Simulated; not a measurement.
# V_Zn in ZnS (F-43m), charge 0

Aim: the structure, spin and electronic states of V_Zn in ZnS (F-43m) with charge 0. The model is a cell of 54 host atoms with 1 Zn taken out.

Program: an electronic-structure code. Level of theory: plane-wave PAW DFT, r2SCAN; relaxation and single points of a defect supercell. Results are calculated unless marked as measured.

## 1. The starting structure

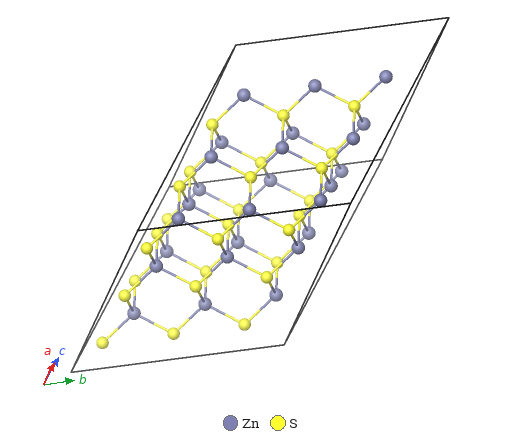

Start, viewed from a free direction; zinc blue, sulfur yellow.

The cell holds 53 atoms: 26 Zn and 27 S. Its edges and angles: a = 11.435 Å, b = 11.435 Å, c = 11.435 Å, α = 60.0°, β = 60.0°, γ = 60.0°. It derives from ZnS (space group F-43m). Nearest the centre at fractional (0.667, 0.333, 0.667): S22 at 2.33 Å, S40 at 2.33 Å, S28 at 2.33 Å, S24 at 2.33 Å, Zn50 at 3.81 Å, Zn43 at 3.81 Å, Zn35 at 3.81 Å, Zn11 at 3.81 Å.

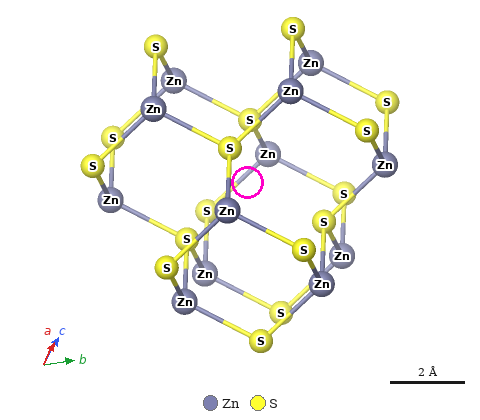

The atoms within 5 Å of the centre. A ring marks the centre wherever it is empty.

Screening for the image-charge correction: ε∞ = 6.09, ε0 = 9.21, computed on the host (DFPT, PBEsol, on the r2SCAN cell), and a cell off the functional's own equilibrium shifts the ionic part.

The cell's shortest repeat is 11.4 Å.

## 2. Relaxation, r2SCAN

Each atom starts 0.05 Å or so off its site in a random direction: a symmetric start keeps its symmetry, and would miss off-centre moves and Jahn–Teller distortions. Forces are taken at one point at (¼, ¼, ¼).

The input, q0.relax/input.yaml:

```yaml
crystal:
  lattice:
    - [0.0, 8.08548368, 8.08548368]
    - [8.08548368, 0.0, 8.08548368]
    - [8.08548368, 8.08548368, 0.0]
  atoms:
    - { symbol: Zn, position: [0.0, 0.0, 0.0] }
    - { symbol: S, position: [0.25, 0.25, 0.25] }
    - { symbol: Zn, position: [0.0, 0.0, 0.33333333] }
    - { symbol: S, position: [0.25, 0.25, 0.58333333] }
    - { symbol: Zn, position: [0.0, 0.0, 0.66666667] }
    - { symbol: S, position: [0.25, 0.25, 0.91666667] }
    - { symbol: Zn, position: [0.0, 0.33333333, 0.0] }
    - { symbol: S, position: [0.25, 0.58333333, 0.25] }
    - { symbol: Zn, position: [0.0, 0.33333333, 0.33333333] }
    - { symbol: S, position: [0.25, 0.58333333, 0.58333333] }
    - { symbol: Zn, position: [0.0, 0.33333333, 0.66666667] }
    - { symbol: S, position: [0.25, 0.58333333, 0.91666667] }
    - { symbol: Zn, position: [0.0, 0.66666667, 0.0] }
    - { symbol: S, position: [0.25, 0.91666667, 0.25] }
    - { symbol: Zn, position: [0.0, 0.66666667, 0.33333333] }
    - { symbol: S, position: [0.25, 0.91666667, 0.58333333] }
    - { symbol: Zn, position: [0.0, 0.66666667, 0.66666667] }
    - { symbol: S, position: [0.25, 0.91666667, 0.91666667] }
    - { symbol: Zn, position: [0.33333333, 0.0, 0.0] }
    - { symbol: S, position: [0.58333333, 0.25, 0.25] }
    - { symbol: Zn, position: [0.33333333, 0.0, 0.33333333] }
    - { symbol: S, position: [0.58333333, 0.25, 0.58333333] }
    - { symbol: Zn, position: [0.33333333, 0.0, 0.66666667] }
    - { symbol: S, position: [0.58333333, 0.25, 0.91666667] }
    - { symbol: Zn, position: [0.33333333, 0.33333333, 0.0] }
    - { symbol: S, position: [0.58333333, 0.58333333, 0.25] }
    - { symbol: Zn, position: [0.33333333, 0.33333333, 0.33333333] }
    - { symbol: S, position: [0.58333333, 0.58333333, 0.58333333] }
    - { symbol: Zn, position: [0.33333333, 0.33333333, 0.66666667] }
    - { symbol: S, position: [0.58333333, 0.58333333, 0.91666667] }
    - { symbol: Zn, position: [0.33333333, 0.66666667, 0.0] }
    - { symbol: S, position: [0.58333333, 0.91666667, 0.25] }
    - { symbol: Zn, position: [0.33333333, 0.66666667, 0.33333333] }
    - { symbol: S, position: [0.58333333, 0.91666667, 0.58333333] }
    - { symbol: Zn, position: [0.33333333, 0.66666667, 0.66666667] }
    - { symbol: S, position: [0.58333333, 0.91666667, 0.91666667] }
    - { symbol: Zn, position: [0.66666667, 0.0, 0.0] }
    - { symbol: S, position: [0.91666667, 0.25, 0.25] }
    - { symbol: Zn, position: [0.66666667, 0.0, 0.33333333] }
    - { symbol: S, position: [0.91666667, 0.25, 0.58333333] }
    - { symbol: Zn, position: [0.66666667, 0.0, 0.66666667] }
    - { symbol: S, position: [0.91666667, 0.25, 0.91666667] }
    - { symbol: Zn, position: [0.66666667, 0.33333333, 0.0] }
    - { symbol: S, position: [0.91666667, 0.58333333, 0.25] }
    - { symbol: Zn, position: [0.66666667, 0.33333333, 0.33333333] }
    - { symbol: S, position: [0.91666667, 0.58333333, 0.58333333] }
    - { symbol: S, position: [0.91666667, 0.58333333, 0.91666667] }
    - { symbol: Zn, position: [0.66666667, 0.66666667, 0.0] }
    - { symbol: S, position: [0.91666667, 0.91666667, 0.25] }
    - { symbol: Zn, position: [0.66666667, 0.66666667, 0.33333333] }
    - { symbol: S, position: [0.91666667, 0.91666667, 0.58333333] }
    - { symbol: Zn, position: [0.66666667, 0.66666667, 0.66666667] }
    - { symbol: S, position: [0.91666667, 0.91666667, 0.91666667] }
  host:
    repeats: [3, 3, 3]
    atoms:
      - { symbol: Zn, position: [0.0, 0.0, 0.0] }
      - { symbol: S, position: [0.75, 0.75, 0.75] }
basis:
  ecutwfc: 500
  xc_grid: 2
hamiltonian:
  xc: r2scan
  pseudopotentials: { kind: paw, paw: { folder: soft_1 } }
kpoints:
  mp_grid: { grid: [1, 1, 1], shift: [0.25, 0.25, 0.25] }
scf:
  occupations: { method: fixed }
  max_iter: 100
output:
  forces: true
  charged_corrections:
    epsilon: 6.09
    static_epsilon: 9.21
    defect_position: [0.666667, 0.333333, 0.666667]
relax:
  f_tol: 0.02
  max_steps: 80
  random_displacement: { amplitude: 0.05, seed: 2654 }
checkpoint:
  write: "../q0.relax.run"
  compress: false
  write_wavefunctions: true
  write_every: 100000
```

Launch:

```console
dft run input.yaml --threads 4 --pin off --max-ram 15073MiB --backend cpu --events-out ev --progress --plain --runs-dir out
```

Numbers of over 12 decimals in the logs are rounded to 6 here.

What it wrote:

```text
[... repeated set-up lines and file paths are left out, and long positions are rounded to six places ...]
Engine: dft, aarch64-unknown-linux-gnu
Pseudopotentials: kind: paw
Pseudopotential: Zn, paw, valence charge 12, recommended cutoff 500 eV (meta_gga), soft_1/Zn.paw
Pseudopotential: S, paw, valence charge 6, recommended cutoff 500 eV (meta_gga), soft_1/S.paw
Functional definition: r2SCAN
  parameter k0 = 0.174
  parameter k1 = 0.065
  parameter a1 = 4.9479
  exchange = r2scan_x(k0 = k0, k1 = k1, a1 = a1)
  correlation = r2scan_c
Crystal: 53 atoms, lattice volume = 1057.178 Å³
Basis set: ecut = 500 eV, 26813 PW (Γ), exchange–correlation on 180×180×180 points (8 copies of the dense FFT grid, shifted against one another)
Bands: 290, of which v1, the nominal top of the filled ones, is band 237 counted from 1 (236 counted from 0)
Symmetry: 1 space group operations
k-points: 1
Non-local potential: Zn, projectors of the file, l = 0: 2, l = 1: 2, l = 2: 3, l = 3: 1
Non-local potential: S, projectors of the file, l = 0: 2, l = 1: 2, l = 2: 1
PAW form: soft (Blöchl's): semilocal exchange-correlation on the pseudo side does not see the compensation charge
PAW frozen core: Zn, regenerated for the run's functional (the file was generated under x = pbe(κ = 0.804, μ = 0.219515), c = pbe(β = 0.066725))
PAW frozen core: S, regenerated for the run's functional (the file was generated under x = pbe(κ = 0.804, μ = 0.219515), c = pbe(β = 0.066725))
PAW one-centre angular grid: Zn, 590 points (default); XC on 160 Gauss nodes
PAW one-centre angular grid: S, 302 points (default); XC on 160 Gauss nodes
Initial density: superposition of atomic densities (chi_scale 0.1, normalization cell, long waves kept (reshape's long-wave potential 0.16 eV rms))
Initial wavefunctions: pseudopotential atomic-orbital guess
Functional: x = r2scan, c = r2scan; τ floored in thin density (d = 2e-4 eV/Å³)
SCF iter   1: F=—  HF=-110971.310044 eV  |F-HF|=—  |Δ(HF+E_count)|=         —  Δρ=5.34e-2  dr2=1.76e1  dr2_τ=4.16e-1  ethr=3.10e-3  ⟨swp⟩=4.0  Hψ=1055  notcnv=0  defer=51
preconditioner: auto → Resta (q_TF=auto, 2.387 Å⁻¹)  ε∞=5.4  [insulator: Δε(μ)=0.040 eV  Ē_g=11.848 eV  n_scr=258 (ndim 8)  ℏωp=24.9 eV  f_vac=0.003  ε∞_Penn≈5.4]
SCF iter   2: F=—  HF=-110969.932486 eV  |F-HF|=—  |Δ(HF+E_count)|=    1.38e0  Δρ=2.06e-2  dr2=5.55e0  dr2_τ=1.25e-1  ethr=3.10e-3  ⟨swp⟩=2.0  Hψ=528  notcnv=0  defer=51
SCF iter   3: F=—  HF=-110969.913239 eV  |F-HF|=—  |Δ(HF+E_count)|=   1.92e-2  Δρ=1.48e-2  dr2=2.67e0  dr2_τ=8.70e-2  ethr=1.17e-3  ⟨swp⟩=2.0  Hψ=530  notcnv=0  defer=51
SCF iter   4: F=—  HF=-110969.791979 eV  |F-HF|=—  |Δ(HF+E_count)|=   1.21e-1  Δρ=6.61e-3  dr2=7.44e-1  dr2_τ=1.35e-2  ethr=5.64e-4  ⟨swp⟩=2.0  Hψ=456  notcnv=0  defer=51
SCF iter   5: F=—  HF=-110969.891875 eV  |F-HF|=—  |Δ(HF+E_count)|=   9.99e-2  Δρ=8.48e-3  dr2=1.91e0  dr2_τ=3.90e-2  ethr=1.57e-4  ⟨swp⟩=3.0  Hψ=456  notcnv=0  defer=51  recentre
SCF iter   6: F=—  HF=-110969.780260 eV  |F-HF|=—  |Δ(HF+E_count)|=   1.12e-1  Δρ=4.85e-3  dr2=5.24e-1  dr2_τ=4.94e-3  ethr=1.57e-4  ⟨swp⟩=2.0  Hψ=531  notcnv=0  defer=51
SCF iter   7: F=—  HF=-110969.789890 eV  |F-HF|=—  |Δ(HF+E_count)|=   9.63e-3  Δρ=6.02e-3  dr2=8.51e-1  dr2_τ=1.18e-2  ethr=1.11e-4  ⟨swp⟩=2.0  Hψ=243  notcnv=0  defer=51
SCF iter   8: F=—  HF=-110969.781564 eV  |F-HF|=—  |Δ(HF+E_count)|=   8.33e-3  Δρ=3.89e-3  dr2=3.34e-1  dr2_τ=6.61e-3  ethr=1.11e-4  ⟨swp⟩=1.0  Hψ=241  notcnv=0  defer=50
SCF iter   9: F=—  HF=-110969.779178 eV  |F-HF|=—  |Δ(HF+E_count)|=   2.39e-3  Δρ=5.85e-3  dr2=8.65e-1  dr2_τ=1.32e-2  ethr=7.04e-5  ⟨swp⟩=2.0  Hψ=242  notcnv=0  defer=49  recentre
SCF iter  10: F=—  HF=-110969.787610 eV  |F-HF|=—  |Δ(HF+E_count)|=   8.43e-3  Δρ=3.78e-3  dr2=3.57e-1  dr2_τ=2.94e-3  ethr=7.04e-5  ⟨swp⟩=1.0  Hψ=241  notcnv=0  defer=49
SCF iter  11: F=—  HF=-110969.779106 eV  |F-HF|=—  |Δ(HF+E_count)|=   8.50e-3  Δρ=3.49e-3  dr2=3.02e-1  dr2_τ=2.24e-3  ethr=7.04e-5  ⟨swp⟩=1.0  Hψ=241  notcnv=0  defer=49
SCF iter  12: F=—  HF=-110969.769505 eV  |F-HF|=—  |Δ(HF+E_count)|=   9.60e-3  Δρ=2.96e-3  dr2=2.15e-1  dr2_τ=1.95e-3  ethr=6.37e-5  ⟨swp⟩=1.0  Hψ=241  notcnv=0  defer=49
SCF iter  13: F=—  HF=-110969.786220 eV  |F-HF|=—  |Δ(HF+E_count)|=   1.67e-2  Δρ=6.16e-3  dr2=9.42e-1  dr2_τ=1.14e-2  ethr=4.55e-5  ⟨swp⟩=2.0  Hψ=242  notcnv=0  defer=49  recentre
SCF iter  14: F=—  HF=-110969.779173 eV  |F-HF|=—  |Δ(HF+E_count)|=   7.05e-3  Δρ=6.02e-3  dr2=9.04e-1  dr2_τ=1.05e-2  ethr=4.55e-5  ⟨swp⟩=1.0  Hψ=241  notcnv=0  defer=49
SCF iter  15: F=—  HF=-110969.766835 eV  |F-HF|=—  |Δ(HF+E_count)|=   1.23e-2  Δρ=2.35e-3  dr2=1.36e-1  dr2_τ=1.66e-3  ethr=4.55e-5  ⟨swp⟩=1.0  Hψ=241  notcnv=0  defer=49
SCF iter  16: F=—  HF=-110969.765670 eV  |F-HF|=—  |Δ(HF+E_count)|=   1.17e-3  Δρ=9.08e-4  dr2=1.97e-2  dr2_τ=1.05e-4  ethr=2.88e-5  ⟨swp⟩=1.0  Hψ=241  notcnv=0  defer=49
SCF iter  17: F=—  HF=-110969.767834 eV  |F-HF|=—  |Δ(HF+E_count)|=   2.16e-3  Δρ=4.69e-3  dr2=5.38e-1  dr2_τ=6.27e-3  ethr=4.15e-6  ⟨swp⟩=1.0  Hψ=241  notcnv=0  defer=49  recentre
SCF iter  18: F=—  HF=-110969.768100 eV  |F-HF|=—  |Δ(HF+E_count)|=   2.66e-4  Δρ=2.89e-3  dr2=2.09e-1  dr2_τ=2.32e-3  ethr=4.15e-6  ⟨swp⟩=1.0  Hψ=316  notcnv=0  defer=49
SCF iter  19: F=—  HF=-110969.767158 eV  |F-HF|=—  |Δ(HF+E_count)|=   9.42e-4  Δρ=2.64e-3  dr2=1.74e-1  dr2_τ=1.88e-3  ethr=4.15e-6  ⟨swp⟩=1.0  Hψ=241  notcnv=0  defer=49
SCF iter  20: F=—  HF=-110969.765660 eV  |F-HF|=—  |Δ(HF+E_count)|=   1.50e-3  Δρ=1.71e-3  dr2=7.03e-2  dr2_τ=8.20e-4  ethr=4.15e-6  ⟨swp⟩=1.0  Hψ=241  notcnv=0  defer=49
SCF iter  21: F=—  HF=-110969.765529 eV  |F-HF|=—  |Δ(HF+E_count)|=   1.31e-4  Δρ=6.14e-4  dr2=9.05e-3  dr2_τ=2.70e-4  ethr=4.15e-6  ⟨swp⟩=1.0  Hψ=241  notcnv=0  defer=49
SCF iter  22: F=—  HF=-110969.766266 eV  |F-HF|=—  |Δ(HF+E_count)|=   7.38e-4  Δρ=1.30e-3  dr2=4.10e-2  dr2_τ=3.82e-4  ethr=1.91e-6  ⟨swp⟩=1.0  Hψ=241  notcnv=0  defer=49  recentre
SCF iter  23: F=—  HF=-110969.766104 eV  |F-HF|=—  |Δ(HF+E_count)|=   1.62e-4  Δρ=6.65e-4  dr2=1.05e-2  dr2_τ=9.55e-5  ethr=1.91e-6  ⟨swp⟩=1.0  Hψ=241  notcnv=0  defer=49
SCF iter  24: F=—  HF=-110969.766035 eV  |F-HF|=—  |Δ(HF+E_count)|=   6.91e-5  Δρ=8.07e-5  dr2=1.04e-4  dr2_τ=4.91e-7  ethr=1.91e-6  ⟨swp⟩=1.0  Hψ=241  notcnv=0  defer=49
SCF iter  25: F=—  HF=-110969.766042 eV  |F-HF|=—  |Δ(HF+E_count)|=   6.72e-6  Δρ=3.53e-4  dr2=3.04e-3  dr2_τ=3.38e-5  ethr=2.19e-8  ⟨swp⟩=2.0  Hψ=452  notcnv=0  defer=49
SCF iter  26: F=—  HF=-110969.766038 eV  |F-HF|=—  |Δ(HF+E_count)|=   3.56e-6  Δρ=3.05e-4  dr2=2.21e-3  dr2_τ=2.30e-5  ethr=2.19e-8  ⟨swp⟩=2.0  Hψ=242  notcnv=0  defer=49
SCF iter  27: F=—  HF=-110969.766032 eV  |F-HF|=—  |Δ(HF+E_count)|=   6.37e-6  Δρ=1.04e-4  dr2=2.64e-4  dr2_τ=3.46e-6  ethr=2.19e-8  ⟨swp⟩=1.0  Hψ=241  notcnv=0  defer=49
SCF iter  28: F=-110969.766030 eV  HF=-110969.766031 eV  |F-HF|=1.07e-6  |Δ(HF+E_count)|=   7.41e-7  Δρ=7.68e-6  dr2=1.36e-6  dr2_τ=1.52e-7  ethr=2.11e-9  ⟨swp⟩=2.0  Hψ=749  notcnv=0
SCF 1 converged in 28 iterations: F = -110969.766030 eV  dr2 = 1.36e-6
  greatest PAW one-centre occupation: 0.984 electrons in one spin orbital (limit 2), on the Zn atom at site 44 (counted from 0), in its partial waves of l = 2
relax step   1: F+E_penalty+E_count = -110969.76603022 eV  Δ(F+E_penalty+E_count) = +0.000e0 eV  max|allowed force component| = 7.880e-1 eV/Å  Δτ_max = 0.0000 Å  (28 SCF iters, dr2 threshold 1.00e-5 eV, accepted)
[... the SCF cycles and remarks between the steps are left out from here to the last step ...]
relax step   2: F+E_penalty+E_count = -110970.23613857 eV  Δ(F+E_penalty+E_count) = -4.701e-1 eV  max|allowed force component| = 4.251e-1 eV/Å  Δτ_max = 0.0777 Å  (26 SCF iters, dr2 threshold 3.88e-5 eV, accepted)
relax step   3: F+E_penalty+E_count = -110970.38357574 eV  Δ(F+E_penalty+E_count) = -1.474e-1 eV  max|allowed force component| = 2.821e-1 eV/Å  Δτ_max = 0.2000 Å  (28 SCF iters, dr2 threshold 1.13e-5 eV, accepted)
relax step   4: F+E_penalty+E_count = -110970.42310981 eV  Δ(F+E_penalty+E_count) = -3.953e-2 eV  max|allowed force component| = 1.791e-1 eV/Å  Δτ_max = 0.2000 Å  (31 SCF iters, dr2 threshold 2.32e-5 eV, accepted)
relax step   5: F+E_penalty+E_count = -110970.35045642 eV  Δ(F+E_penalty+E_count) = +7.265e-2 eV  max|allowed force component| = 2.380e-1 eV/Å  Δτ_max = 0.1690 Å  (23 SCF iters, dr2 threshold 1.29e-5 eV, rejected (line search))
relax step   6: F+E_penalty+E_count = -110970.43363923 eV  Δ(F+E_penalty+E_count) = -1.053e-2 eV  max|allowed force component| = 8.576e-2 eV/Å  Δτ_max = 0.0821 Å  (28 SCF iters, accepted)
relax step   7: F+E_penalty+E_count = -110970.43606073 eV  Δ(F+E_penalty+E_count) = -2.422e-3 eV  max|allowed force component| = 5.434e-3 eV/Å  Δτ_max = 0.0211 Å  (25 SCF iters, dr2 threshold 1.69e-6 eV, accepted)
iter 1 solved again at ethr=2.06e-10 eV; its pass at ethr=3.10e-3 eV (dr2=9.74e-7 eV) is discarded
SCF iter   1: F=—  HF=-110970.436061 eV  |F-HF|=—  |Δ(HF+E_count)|=         —  Δρ=7.85e-6  dr2=1.29e-6  dr2_τ=1.71e-8  ethr=2.06e-10  ⟨swp⟩=1.0  Hψ=733  notcnv=0  defer=49
SCF iter   2: F=—  HF=-110970.436072 eV  |F-HF|=—  |Δ(HF+E_count)|=   1.06e-5  Δρ=4.56e-4  dr2=4.36e-3  dr2_τ=5.08e-5  ethr=2.06e-10  ⟨swp⟩=2.0  Hψ=455  notcnv=0  defer=49  recentre
SCF iter   3: F=—  HF=-110970.436061 eV  |F-HF|=—  |Δ(HF+E_count)|=   1.06e-5  Δρ=2.51e-6  dr2=1.31e-7  dr2_τ=1.47e-9  ethr=2.11e-11  ⟨swp⟩=3.0  Hψ=1223  notcnv=0
SCF iter   4: F=—  HF=-110970.436061 eV  |F-HF|=—  |Δ(HF+E_count)|=   5.79e-9  Δρ=1.10e-5  dr2=2.52e-6  dr2_τ=3.14e-8  ethr=2.11e-11  ⟨swp⟩=2.0  Hψ=508  notcnv=0  recentre
SCF iter   5: F=—  HF=-110970.436061 eV  |F-HF|=—  |Δ(HF+E_count)|=   5.73e-9  Δρ=3.13e-6  dr2=2.05e-7  dr2_τ=2.43e-9  ethr=2.76e-11  ⟨swp⟩=1.0  Hψ=241  notcnv=0  defer=49
SCF iter   6: F=-110970.436061 eV  HF=-110970.436061 eV  |F-HF|=7.78e-8  |Δ(HF+E_count)|=  2.91e-11  Δρ=2.15e-6  dr2=9.67e-8  dr2_τ=3.20e-10  ethr=2.11e-11  ⟨swp⟩=1.0  Hψ=535  notcnv=0
SCF 8 converged in 6 iterations: F = -110970.436061 eV  dr2 = 9.67e-8
relax step   8: F+E_penalty+E_count = -110970.43606128 eV  Δ(F+E_penalty+E_count) = -5.507e-7 eV  max|allowed force component| = 5.423e-3 eV/Å  Δτ_max = 0.0000 Å  (6 SCF iters, accepted)
NSCF: frozen V_eff on 1 k-points
the band table was solved once a step of the walk had ended and its energy, with any forces and stress, was formed, with the checks that follow a solve (1303 applications of the Hamiltonian). They found nothing against the state; [...]
iter 1 solved again at ethr=1.58e-11 eV; its pass at ethr=3.10e-3 eV (dr2=7.49e-8 eV) is discarded
SCF iter   1: F=—  HF=-110970.436061 eV  |F-HF|=—  |Δ(HF+E_count)|=         —  Δρ=2.15e-6  dr2=9.66e-8  dr2_τ=3.19e-10  ethr=1.58e-11  ⟨swp⟩=1.0  Hψ=807  notcnv=0
SCF iter   2: F=—  HF=-110970.436062 eV  |F-HF|=—  |Δ(HF+E_count)|=   8.11e-7  Δρ=1.27e-4  dr2=3.38e-4  dr2_τ=3.94e-6  ethr=1.58e-11  ⟨swp⟩=4.0  Hψ=776  notcnv=0  recentre
SCF iter   3: F=-110970.436061 eV  HF=-110970.436061 eV  |F-HF|=1.25e-8  |Δ(HF+E_count)|=   8.11e-7  Δρ=8.61e-7  dr2=1.55e-8  dr2_τ=1.73e-10  ethr=1.58e-11  ⟨swp⟩=2.0  Hψ=986  notcnv=0
SCF 9 converged in 3 iterations: F = -110970.436061 eV  dr2 = 1.55e-8
NSCF: frozen V_eff on 1 k-points
the band table was solved once a step of the walk had ended and its energy, with any forces and stress, was formed, with the checks that follow a solve (891 applications of the Hamiltonian). They found nothing against the state; [...]
SCF converged after 3 iterations
Free energy (F): -110970.436061 eV
Harris-Foulkes:  -110970.436061 eV  (|F-HF|=1.25e-8)
Internal energy: -110970.436061 eV  (E = F + TS)
E sigma→0 (E₀):  -110970.436061 eV
Fermi energy:    5.405498 eV
--- Per-component energies (eV) ---
  E_band       = -155.452955
  E_kinetic    = 6650.186129
  E_local      = -60099.370244  (includes V_loc(G=0)·N_el)
  E_nonlocal   = 22409.642669
  E_hartree    = 23025.125033
  E_xc         = -4082.393707
  E_vxc        = -3735.991051  (∫ρ·V_xc dr)
  E_paw        = -66481.176034  (= ΣΔE_a)
  E_vpaw       = -11611.988111  (= ΣTr[D̂ρ^β])
  E_aug_tail   = 0.001804  (compensation charges beyond the density's cutoff)
  E_vtau       = 181.815405  (kinetic-family band-sum trace: ∫τ·v_τ [+ j·A + Jᵃ·Aᵃ] dr)
  E_ewald      = -32384.739972
  E_core_change = -7.711740  (= ΣΔE_core)
  E_smearing   = -0.000000  (= −TS)
  E_closure    = 0.000000  (closes the sum)
  Σ components = -110970.436061   (vs F -110970.436061, Δ=0.00e0)
--- Forces (eV/Å), atoms counted from 1 ---
  atom   1  Zn    -0.00197254    -0.00011166    -0.00108013
  atom   2  S      0.00038021    -0.00126573     0.00160455
  [... 8 atoms left out ...]
  atom  11  Zn     0.00134772     0.00270244     0.00060344
  [... 10 atoms left out ...]
  atom  22  S      0.00039822     0.00028925    -0.00221610
  [... 1 atom left out ...]
  atom  24  S      0.00079038     0.00093097    -0.00111951
  atom  25  Zn    -0.00052356     0.00083355    -0.00087444
  [... 2 atoms left out ...]
  atom  28  S     -0.00034867    -0.00163359     0.00095954
  [... 6 atoms left out ...]
  atom  35  Zn     0.00059846    -0.00151513     0.00046690
  [... 4 atoms left out ...]
  atom  40  S     -0.00097672     0.00087653    -0.00112292
  [... 2 atoms left out ...]
  atom  43  Zn     0.00139601     0.00135224     0.00127110
  [... 6 atoms left out ...]
  atom  50  Zn     0.00034325     0.00073604    -0.00106821
  [... 1 atom left out ...]
  atom  52  Zn    -0.00039243     0.00280594     0.00117682
  [... 1 atom left out ...]
  max |Σ_I F_I| component: 6.86e-4 eV/Å
--- Band table (eV) ---
  k-point 0: bands = ["-8.2945", "-7.9214", "-7.7298", "-7.7295", [... 282 left out ...] "12.4551", "12.4732", "12.7041", "12.7045"]
--- Relaxed structure (8 steps of the walk, 7 accepted, 0 SCFs on fresh bases) ---
  F+E_penalty+E_count = -110970.43606128 eV   max|allowed force component| = 5.423e-3 eV/Å
  atoms:
    - { symbol: Zn, position: [-0.000471, 0.001013, -0.001455] }
    - { symbol: S, position: [0.249519, 0.250508, 0.250067] }
    [... 8 atoms left out ...]
    - { symbol: Zn, position: [-0.000704, 0.330876, 0.664395] }
    [... 10 atoms left out ...]
    - { symbol: S, position: [0.588831, 0.255465, 0.588062] }
    [... 1 atom left out ...]
    - { symbol: S, position: [0.583046, 0.250975, 0.916940] }
    - { symbol: Zn, position: [0.338056, 0.331382, -0.002415] }
    [... 2 atoms left out ...]
    - { symbol: S, position: [0.584368, 0.584314, 0.582299] }
    [... 6 atoms left out ...]
    - { symbol: Zn, position: [0.339430, 0.663291, 0.664198] }
    [... 4 atoms left out ...]
    - { symbol: S, position: [0.917735, 0.249650, 0.583582] }
    [... 2 atoms left out ...]
    - { symbol: Zn, position: [0.664199, 0.331810, -0.001437] }
    [... 6 atoms left out ...]
    - { symbol: Zn, position: [0.664735, 0.664986, 0.337295] }
    [... 1 atom left out ...]
    - { symbol: Zn, position: [0.665127, 0.665998, 0.663461] }
    [... 1 atom left out ...]
```

Wall time 7 min (4 threads of Arm Neoverse V2, shared host); peak memory 2.8 GiB.

(Part 1 of 2 ends here.)

[Logs are printed without paths, hosts, clocks, repeated set-up lines and the standing remarks that a program may print on its own settings, such as how far it seeks lower states.]

[Hosts, paths, dates, database ids (printed as entryN), source tags and the programs' standing remarks are cut or masked in the printed files.]

[A defect's name tells the site on which it was built; relaxed atoms can leave that site.]

[For some hosts the program warned that the k-mesh of the response run may be too coarse for force constants and the static dielectric constant; such warnings are not shown here.]
